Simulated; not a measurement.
# Cost against accuracy in the optics of GaP

Aim: to see which settings the spectrum of GaP depends on, and what each costs.

Method: DFT, PBE, plane-wave PAW, default files, scalar-relativistic, independent-particle optical response without local fields.

## (1) Starting point

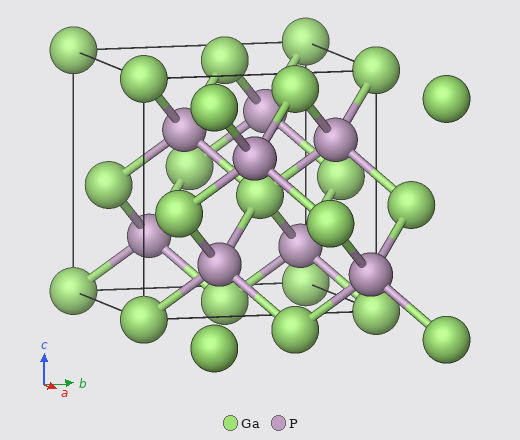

Start, viewed slightly off an axis; gallium green, phosphorus pink. 2×1×1 cells are drawn. This picture shows the conventional cell, with its axes. Bonds to atoms that aren't drawn are left out. Some periodic images of atoms are drawn too.

Coordinates:

```cif
data_structure
_symmetry_space_group_name_H-M 'P 1'
_symmetry_Int_Tables_number 1
_cell_length_a 3.8541
_cell_length_b 3.8541
_cell_length_c 3.8541
_cell_angle_alpha 60.000
_cell_angle_beta 60.000
_cell_angle_gamma 60.000
_cell_volume 40.48
loop_
_atom_site_label
_atom_site_type_symbol
_atom_site_fract_x
_atom_site_fract_y
_atom_site_fract_z
_atom_site_occupancy
Ga1 Ga 0.00000 0.00000 0.00000 1
P2 P 0.75000 0.75000 0.75000 1
```

## (2) Spectrum

The spectrum is a sum over vertical transitions between filled and empty bands at the fixed density, so many empty bands are needed.

input.yaml

```yaml
crystal:
  lattice:
    - [0.0, 2.72525, 2.72525]
    - [2.72525, 0.0, 2.72525]
    - [2.72525, 2.72525, 0.0]
  atoms:
    - { symbol: Ga, position: [0.0, 0.0, 0.0] }
    - { symbol: P, position: [0.75, 0.75, 0.75] }
kpoints:
  mp_grid: { grid: [7, 7, 7] }
scf:
  occupations: { method: fixed }
hamiltonian:
  xc: pbe
  pseudopotentials: { kind: paw }
output:
  optics:
    e_range: [0, 40]
    de: 0.05
    sigma: 0.1
    nscf_kmesh: { grid: [10, 10, 10] }
    bands: auto
```

Started as:

```bash
> dft run input.yaml --threads 2 --pin off --max-ram 5120MiB --backend cpu --events-out ev --progress --plain --runs-dir out
```

Numbers of over 12 decimals in the logs are rounded to 6 here.

What it wrote:

```text
[...]
Crystal: 2 atoms, lattice volume = 40.481 Å³
Basis set: ecut = 420 eV, 749 PW (Γ)
Bands: 13, of which v1, the nominal top of the filled ones, is band 9 counted from 1 (8 counted from 0)
[...]
Space group: F-43m (ITA 216), of the structure as read, at distance tolerance 3.4e-5 Å
k-points: 20 of 343 (time reversal used)
[...]
preconditioner: auto → none  [insulator: Δε(μ)=1.580 eV  Ē_g=15.508 eV  n_scr=14 (ndim 8)  ℏωp=24.8 eV  f_vac=0.011  ε∞_Penn≈3.5]
[...]
SCF 1 converged in 9 iterations: F = -4539.544212 eV  dr2 = 8.11e-12
[...]
SCF converged after 9 iterations
Free energy (F): -4539.544212 eV
[...]
Fermi energy:    7.087828 eV
[...]
(head of the table of spectra)
# eps_inf(xx yy zz) = 10.893534 10.893534 10.893534
# eps_inf_bands = all
# eps_inf_summed_bands(xx yy zz) = 10.861817 10.861817 10.861817
# eps_inf_completed(xx yy zz) = 10.893534 10.893534 10.893534
# k_sum = mesh_cells
# eps2_relative_error = 0.0027
# eps_inf_relative_error = 0.0037
# f_sum_n_eff(xx yy zz) = 9.855806 9.855806 9.855806 of n_electrons = 18.000000
# f_sum_n_eff_momentum_only(xx yy zz) = 9.373738 9.373738 9.373738
# n_bands = 44
# n_bands_set_by = photon_energy
# valid_up_to_ev = 43.163023
# evaluated_top_ev = 63.100000
# all_electron_strengths = true
# band_completion = completed
# lanczos_steps = 6
# wanted_up_to_ev = 32.466329
# change_inside_cells = 0.0002 (estimated)
```

It took 17 s on 2 threads of Intel Xeon Platinum 8488C (Sapphire Rapids), shared host; peak memory 0.7 GiB; 32 s of CPU time.

Numbers from this step:

* electronic dielectric constant ε∞, mean over x, y and z (by symmetry where fewer were run): 10.89
* absorption onset, first axis (α over 10⁴ cm⁻¹, or the direct gap if that lies higher): 1.905 eV
* main peak of Im epsilon, first axis: 4.485 eV
* centre of weight of the strongest loss peak in the window: 15.98 eV
* photocurrent from vertical transitions in a film 500 nm thick on a perfect mirror (two passes), AM1.5G, no front reflection, all carriers collected: 16.70 mA/cm²
* least direct gap on the mesh: 1.828 eV
* bands summed: 44
* spectra valid up to: 43.16 eV
* program's estimate of the k-sum error in Im epsilon: 0.27 %
* electrons in the f-sum: 9.856

The Im ε, any direction has structure finer than the step of the table below, so its rows give means over 2 eV, whole bins alone (the curve runs from 0 to 40 eV). Peaks (eV: height): 4.5: 41.8.

Im ε, any direction against photon energy; means over each step:

```csv
photon energy (eV),"Im ε, any direction"
2,2.26
4,18.7
6,9.55
8,2.96
10,1.42
12,0.628
14,0.322
16,0.198
18,0.215
20,0.198
22,0.122
24,0.108
26,0.111
28,0.109
30,0.0885
32,0.0902
34,0.0710
36,0.0718
38,0.0792
```

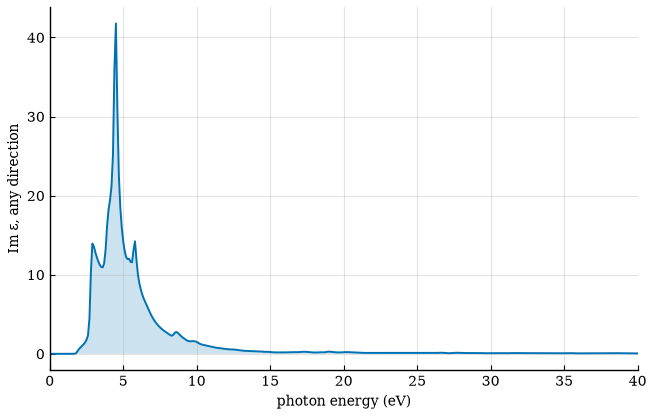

Im ε, any direction, plotted against photon energy.

## (3) Static response, r2SCAN

Perturbation theory gives the static response with local fields and the functional's kernel, and it needs no empty bands.

This step: DFT, r2SCAN, plane-wave PAW, default files, scalar-relativistic, static field response by perturbation theory with local fields.

input.yaml, the sections that differ from step 2:

```yaml
hamiltonian:
  xc: r2scan
  pseudopotentials: { kind: paw }
dielectric: {}
# crystal, kpoints, scf: as in step 2
# output: removed
```

What it wrote:

```text
[...]
Crystal: 2 atoms, lattice volume = 40.481 Å³
Basis set: ecut = 500 eV, 965 PW (Γ), exchange–correlation on 120×120×120 points (64 copies of the dense FFT grid, shifted against one another)
Bands: 13, of which v1, the nominal top of the filled ones, is band 9 counted from 1 (8 counted from 0)
[...]
k-points: 64 of 343 (irreducible under 4 space group operations, time reversal used)
[...]
SCF 1 converged in 8 iterations: F = -4550.479722 eV  dr2 = 2.26e-11
[...]
DFPT response loops at Γ: preconditioner auto → none (the input reference at scf.mixing.eps_inf says where Resta's filter doesn't serve); β = 0.50; Broyden in place of MSR1
[...]
Bands: 10, of which v1, the nominal top of the filled ones, is band 9 counted from 1 (8 counted from 0)
k-points: 60 of 512 (irreducible under 6 space group operations, time reversal used)
[...]
SCF 1 converged in 4 iterations: F = -4550.482297 eV  dr2 = 1.42e-8
[...]
SCF converged after 8 iterations
Free energy (F): -4550.479722 eV
[...]
Fermi energy:    6.901215 eV
[...]
ε∞ (high-frequency dielectric tensor):
[...]
solved inside a basis spanned on kpoints, on 8×8×8 k-points, its susceptibility summed on 12×12×12: ε∞ is read to err by 2.8e-2, Z* by 1.4e-2 e (field_mesh: kpoints solves on kpoints); Z* is corrected for what the basis lacks
```

Elapsed: 32 s, on 2 threads; peak memory 0.82 GiB.

Numbers from this step:

| Quantity | Value |
| --- | --- |
| electronic dielectric constant ε∞, mean over x, y and z (by symmetry where fewer were run) | 9.361 |

ε∞ with local fields:

```
9.36 0.00 0.00
0.00 9.36 0.00
0.00 0.00 9.36
```

Diagonal elements. Born, by row:

```csv
atom,Z*xx (e),Z*yy (e),Z*zz (e)
Ga1,2.147,2.147,2.147
P2,-2.147,-2.147,-2.147
```

The ε∞ with local fields is isotropic, 9.36.

## (4) Denser mesh, 13×13×13

A change of the response mesh tests the sum over the zone.

This step: DFT, PBE, plane-wave PAW, default files, scalar-relativistic, independent-particle optical response without local fields.

input.yaml, the sections that differ from step 3:

```yaml
hamiltonian:
  xc: pbe
  pseudopotentials: { kind: paw }
output:
  optics:
    e_range: [0, 40]
    de: 0.05
    sigma: 0.1
    nscf_kmesh: { grid: [13, 13, 13] }
    bands: auto
# crystal, kpoints, scf: as in step 3
# dielectric: removed
```

What it wrote:

```text
[...]
Crystal: 2 atoms, lattice volume = 40.481 Å³
Basis set: ecut = 420 eV, 749 PW (Γ)
Bands: 13, of which v1, the nominal top of the filled ones, is band 9 counted from 1 (8 counted from 0)
[...]
k-points: 20 of 343 (time reversal used)
[...]
SCF 1 converged in 9 iterations: F = -4539.544212 eV  dr2 = 8.11e-12
[...]
SCF converged after 9 iterations
Free energy (F): -4539.544212 eV
[...]
Fermi energy:    7.087828 eV
[...]
(head of the table of spectra)
# eps_inf(xx yy zz) = 10.893855 10.893855 10.893855
# eps_inf_bands = all
# eps_inf_summed_bands(xx yy zz) = 10.862144 10.862144 10.862144
# eps_inf_completed(xx yy zz) = 10.893855 10.893855 10.893855
# k_sum = mesh_cells
# eps2_relative_error = 0.0013
# eps_inf_relative_error = 0.0037
# f_sum_n_eff(xx yy zz) = 9.855184 9.855184 9.855184 of n_electrons = 18.000000
# f_sum_n_eff_momentum_only(xx yy zz) = 9.374001 9.374001 9.374001
# n_bands = 44
# n_bands_set_by = photon_energy
# valid_up_to_ev = 43.113002
# evaluated_top_ev = 63.100000
# all_electron_strengths = true
# band_completion = completed
# lanczos_steps = 6
# wanted_up_to_ev = 32.466329
# change_inside_cells = 0.0001 (estimated)
```

Run time: 17 s. Hardware: 2 threads; peak memory 0.78 GiB.

Numbers from this step:

* electronic dielectric constant ε∞, mean over x, y and z (by symmetry where fewer were run): 10.89
* spectra valid up to: 43.11 eV
* program's estimate of the k-sum error in Im epsilon: 0.13 %
* electrons in the f-sum: 9.855

The Im ε has structure finer than the step of the table below, so its rows give means over 2.5 eV, whole bins alone (the curve runs from 0 to 40 eV). Peaks (eV: height): base run 4.50: 41.8; denser mesh, 13×13×13 4.50: 41.8.

The runs together. Table of Im ε by photon energy; means over each step:

```csv
photon energy (eV),base run,"denser mesh, 13×13×13"
2.5,5.35,5.35
5.0,17.3,17.3
7.5,3.95,3.95
10.0,1.45,1.45
12.5,0.530,0.530
15.0,0.240,0.240
17.5,0.210,0.210
20.0,0.197,0.197
22.5,0.116,0.116
25.0,0.106,0.106
27.5,0.114,0.114
30.0,0.0895,0.0894
32.5,0.0883,0.0882
35.0,0.0696,0.0696
37.5,0.0763,0.0763
```

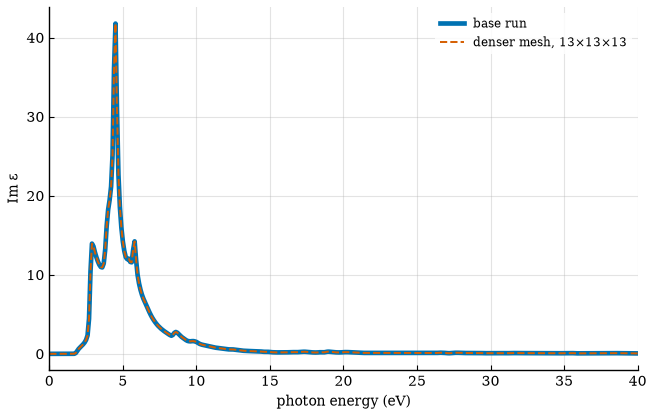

Im ε, plotted against photon energy.

ε∞ stays at 10.9, the least direct gap stays at 1.83 eV, the onset stays at 1.91 eV and the main peak stays at 4.48 eV, at about the same cost.

## (5) Settings drawn wide

A setting or two is moved away from the usual value to see whether the spectrum cares.

input.yaml, the sections that differ from step 4:

```yaml
scf:
  occupations: { method: tetrahedron }
output:
  optics:
    e_range: [0, 40]
    de: 0.05
    sigma: 0.1
    nscf_kmesh: { grid: [10, 10, 10] }
    bands: auto
# crystal, kpoints, hamiltonian: as in step 4
```

What it wrote:

```text
[...]
Crystal: 2 atoms, lattice volume = 40.481 Å³
Basis set: ecut = 420 eV, 749 PW (Γ)
Bands: 13, of which v1, the nominal top of the filled ones, is band 9 counted from 1 (8 counted from 0)
[...]
k-points: 20 of 343 (time reversal used)
[...]
SCF 1 converged in 9 iterations: F = -4539.544212 eV  dr2 = 7.72e-12
[...]
SCF converged after 9 iterations
[...]
Free energy (F): -4539.544212 eV
[...]
Fermi energy:    7.087828 eV
[...]
(head of the table of spectra)
# eps_inf(xx yy zz) = 10.893535 10.893535 10.893535
# eps_inf_bands = all
# eps_inf_summed_bands(xx yy zz) = 10.861817 10.861817 10.861817
# eps_inf_completed(xx yy zz) = 10.893535 10.893535 10.893535
# k_sum = mesh_cells
# eps2_relative_error = 0.0027
# eps_inf_relative_error = 0.0037
# f_sum_n_eff(xx yy zz) = 9.855806 9.855806 9.855806 of n_electrons = 18.000000
# f_sum_n_eff_momentum_only(xx yy zz) = 9.373738 9.373738 9.373738
# n_bands = 44
# n_bands_set_by = photon_energy
# valid_up_to_ev = 43.163023
# evaluated_top_ev = 63.100000
# all_electron_strengths = true
# band_completion = completed
# lanczos_steps = 6
# wanted_up_to_ev = 32.466329
# change_inside_cells = 0.0002 (estimated)
```

The job ended after 13 s (2 threads; peak memory 0.69 GiB; 26 s of CPU time).

Numbers from this step:

- spectra valid up to: 43.16 eV
- program's estimate of the k-sum error in Im epsilon: 0.27 %
- electrons in the f-sum: 9.856

The Im ε has structure finer than the step of the table below, so its rows give means over 5 eV, whole bins alone (the curve runs from 0 to 40 eV). Peaks (eV: height): base run 4.5: 41.8; settings drawn wide 4.5: 41.8.

The runs together. The Im ε by photon energy; means over each step:

```csv
photon energy (eV),base run,settings drawn wide
5,12.5,12.5
10,1.56,1.56
15,0.282,0.282
20,0.177,0.177
25,0.109,0.109
30,0.0969,0.0969
35,0.0736,0.0736
```

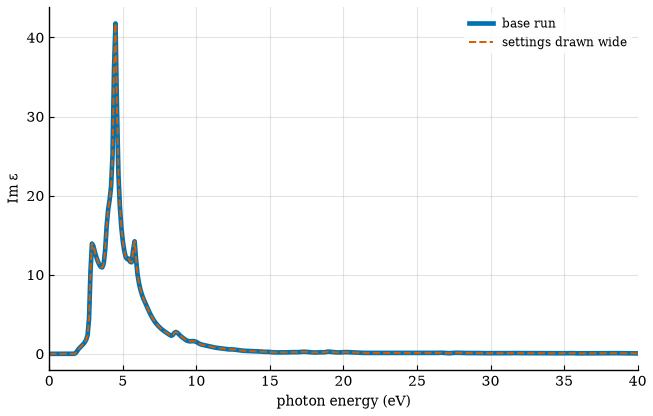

Im ε against photon energy.

ε∞ stays at 10.9, the least direct gap stays at 1.83 eV, the onset stays at 1.91 eV and the main peak stays at 4.48 eV, at about the same cost.

## (6) Settings drawn wide

The geometry of step 2 again, with the occupations and the smearing width changed.

input.yaml: that of step 5 with these lines changed.

```diff
@@ -11,3 +11,3 @@
 scf:
-  occupations: { method: tetrahedron }
+  occupations: { method: fermi_dirac, width: 0.15 }
 hamiltonian:
```

What it wrote:

```text
[...]
Crystal: 2 atoms, lattice volume = 40.481 Å³
Basis set: ecut = 420 eV, 749 PW (Γ)
Bands: 13, of which v1, the nominal top of the filled ones, is band 9 counted from 1 (8 counted from 0)
[...]
k-points: 20 of 343 (time reversal used)
[...]
SCF 1 converged in 9 iterations: F = -4539.544293 eV  dr2 = 6.61e-12
[...]
SCF converged after 9 iterations
Free energy (F): -4539.544293 eV
[...]
Fermi energy:    7.832019 eV
[...]
(head of the table of spectra)
# eps_inf(xx yy zz) = 10.893229 10.893229 10.893229
# eps_inf_bands = all
# eps_inf_summed_bands(xx yy zz) = 10.867452 10.867452 10.867452
# eps_inf_completed(xx yy zz) = 10.893229 10.893229 10.893229
# k_sum = mesh_cells
# eps2_relative_error = 0.0027
# eps_inf_relative_error = 0.0037
# f_sum_n_eff(xx yy zz) = 10.530923 10.530923 10.530923 of n_electrons = 18.000000
# f_sum_n_eff_momentum_only(xx yy zz) = 9.577034 9.577034 9.577034
# n_bands = 53
# n_bands_set_by = photon_energy
# valid_up_to_ev = 46.439084
# evaluated_top_ev = 69.600000
# all_electron_strengths = true
# band_completion = completed
# lanczos_steps = 5
# wanted_up_to_ev = 32.466329
# change_inside_cells = 0.0002 (estimated)
```

The job ended after 16 s (2 threads; peak memory 0.72 GiB).

This step gave:

| Property | Result |
| --- | --- |
| bands summed | 53 |
| spectra valid up to | 46.44 eV |
| electrons in the f-sum | 10.53 |

The Im ε has structure finer than the step of the table below, so its rows give means over 5 eV, whole bins alone (the curve runs from 0 to 40 eV). Peaks (eV: height): base run 4.5: 41.8; settings drawn wide 4.5: 41.8.

The runs together. Im ε against photon energy; means over each step:

```csv
photon energy (eV),base run,settings drawn wide
5,12.5,12.5
10,1.56,1.56
15,0.282,0.282
20,0.177,0.177
25,0.109,0.109
30,0.0969,0.0969
35,0.0736,0.0735
```

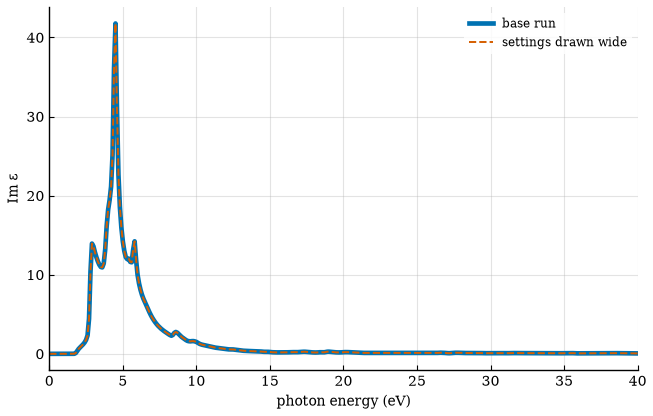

Im ε, plotted against photon energy.

ε∞ stays at 10.9, the least direct gap stays at 1.83 eV, the onset stays at 1.91 eV and the main peak stays at 4.48 eV, at about the same cost.

## (7) Cost and result

Missteps, static runs and runs along another axis are left out of this table.

Times are for 2 threads of Intel Xeon Platinum 8488C (Sapphire Rapids), shared host. The runs compared:

```csv
no.,run,"electronic dielectric constant ε∞, mean over x, y and z (by symmetry where fewer were run)","absorption onset, first axis (α over 10⁴ cm⁻¹, or the direct gap if that lies higher) (eV)",centre of weight of the strongest loss peak in the window (eV),"main peak of Im epsilon, first axis (eV)",time,memory (GiB)
1,spectrum,10.89,1.905,15.98,4.485,17 s,0.7
2,"denser mesh, 13×13×13",10.89,1.905,15.98,4.485,17 s,0.78
3,settings drawn wide,10.89,1.905,15.98,4.485,13 s,0.69
4,settings drawn wide,10.89,1.905,15.98,4.485,16 s,0.72
```

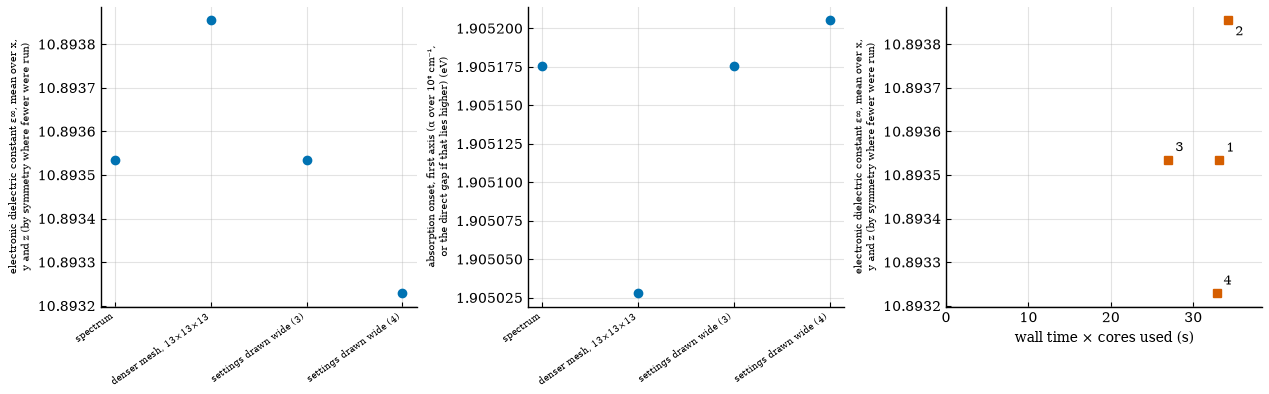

The series as plots; the last panel sets the first result against cost, with the runs numbered as in the table.

## (8) Results

```yaml
electronic_dielectric_constant_eps_infinity_mean_over_x_y_and_z_by_symmetry_where_fewer_were_run_independent_particles: 10.9
absorption_onset_first_axis_alpha_over_1e4_cm_minus1_or_the_direct_gap_if_that_lies_higher: 1.91 eV
main_peak_of_im_epsilon_first_axis: 4.48 eV
centre_of_weight_of_the_strongest_loss_peak_in_the_window_first_axis: 16.0 eV
photocurrent_from_vertical_transitions_in_a_film_500_nm_thick_on_a_perfect_mirror_two_passes_am1p5g_no_front_reflection_all_carriers_collected: 16.7 mA/cm²
electronic_dielectric_constant_eps_infinity_mean_over_x_y_and_z_by_symmetry_where_fewer_were_run_static_response_r2scan: 9.36
```

In words: ε∞ changes by under 1 % in “denser mesh, 13×13×13”, “settings drawn wide” and “settings drawn wide”. The absorption coefficient passes 10⁴ cm⁻¹ at 1.91 eV, inside the visible range. In the base spectrum excitons and phonon-assisted transitions are missing, and so are local fields; PBE gaps are as a rule too small, which pulls the onset down and ε∞ up. In the base run ε includes the program's bounded estimate of what the bands above those summed add.

[Logs are printed without paths, hosts, clocks, repeated set-up lines and the standing remarks that a program may print on its own settings, such as how far it seeks lower states.]

[Hosts, paths, dates, database ids (printed as entryN), source tags and the programs' standing remarks are cut or masked in the printed files.]
